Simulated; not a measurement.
## Run report: C$_{2}$H$_{6}$B$_{2}$, single-point calculation

System: C$_{2}$H$_{6}$B$_{2}$.
Method: RKS PBE0-D4/def2-TZVPP.

The geometry comes from this level: PBE0-D4/def2-TZVP.

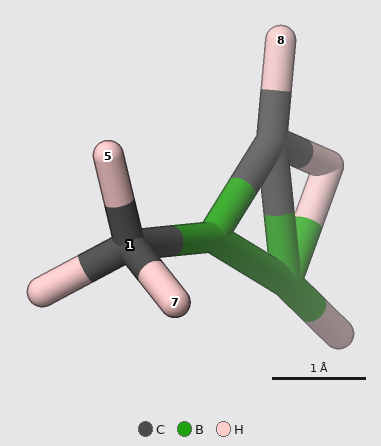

The structure (stick view, seen at a tilt; atoms are numbered from 1 in the order of the input). Bond lengths as drawn: B–B 1.55 Å, B–C 1.47 to 1.60 Å, B–H 1.19 to 1.43 Å and C–H 1.09 to 1.14 Å.

**Input file**
```yaml
crystal:
  periodic: [false, false, false]
  atoms:
    - {symbol: C, position_ang: [-1.363040, 0.813994, -0.516854]}
    - {symbol: B, position_ang: [-0.024142, 0.221183, 0.010653]}
    - {symbol: B, position_ang: [1.391316, 0.201999, 0.638828]}
    - {symbol: C, position_ang: [0.611804, -1.096987, 0.138944]}
    - {symbol: H, position_ang: [-2.055868, 0.067571, -0.910862]}
    - {symbol: H, position_ang: [-1.872509, 1.364602, 0.279495]}
    - {symbol: H, position_ang: [-1.167129, 1.546369, -1.305654]}
    - {symbol: H, position_ang: [0.386525, -2.136729, -0.083435]}
    - {symbol: H, position_ang: [2.457289, 0.380640, 1.134329]}
    - {symbol: H, position_ang: [1.655468, -1.206404, 0.590730]}
basis:
  gaussian: {orbitals: def2-TZVPP}
hamiltonian: {xc: pbe0, dispersion: d4}
output: {orbitals: {seedname: orbitals}}
```

Machine: 2 threads of Arm Neoverse V1, 95 GiB of memory available, shared host.

Run as:
```bash
dft run in.yaml --threads 2 --pin off --events-out ev --progress --plain --max-ram 4352MiB
```

**Log**
```
Functional definition: PBE0
  name "PBE0"
  cite "Adamo & Barone, J. Chem. Phys. 110, 6158 (1999) doi:10.1063/1.478522"
  cite "Perdew, Burke & Ernzerhof, Phys. Rev. Lett. 77, 3865 (1996) doi:10.1103/PhysRevLett.77.3865"
  parent pbe
  parameter a = 0.25
  parameter kappa = 0.804
  parameter beta = 0.06672455060314922
  exchange = (1 - a)*pbe_x(kappa = kappa, mu = beta*pi^2/3) + a*exact_x
  correlation = pbe_c(beta = beta)
1052 factors; their error is unknown
mean field evaluation 1: about -3509.6732 eV, gradient 6.2e1 eV
mean field evaluation 2: about -3504.8772 eV, gradient 7.2e1 eV
mean field evaluation 4: about -3518.9624 eV, gradient 4.7e0 eV
mean field evaluation 8: about -3519.0234 eV, gradient 2.8e-2 eV
mean field evaluation 16: about -3519.0180 eV, gradient 8.3e-5 eV
mean field -3519.01798732 eV, -129.3215257578 hartree, gradient 8.3e-5 eV, S^2 0.000000; 0 other end points of the search recorded, 0 dependent functions left out
reference -3519.01802049 eV, -129.3215269770 hartree; 14, 14 occupied and 194, 194 virtual orbitals, 1052 factors
Total energy: -3519.14006835 eV, -129.3260121532 hartree
```

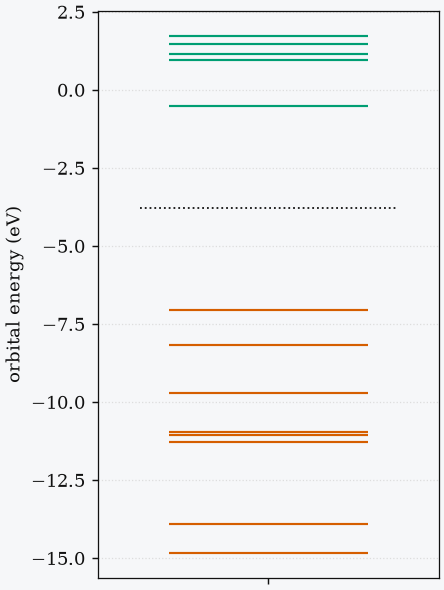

Orbital energies near the frontier; the dotted line parts filled from empty levels, and levels within 0.02 eV of each other stand side by side. Highest filled −7.05 eV, lowest empty −0.50 eV, 6.55 eV apart.

**Results in brief**

```tsv
quantity	value
outcome	converged
total energy	−3519.1401 eV
mean-field energy	−3519.0180 eV
dispersion energy	−0.1220 eV
SCF solution under orbital rotations	stable
HOMO	−7.05 eV
LUMO	−0.50 eV
wall time	3 s (CPU time 5.7 s)
peak memory	0.33 GiB
```
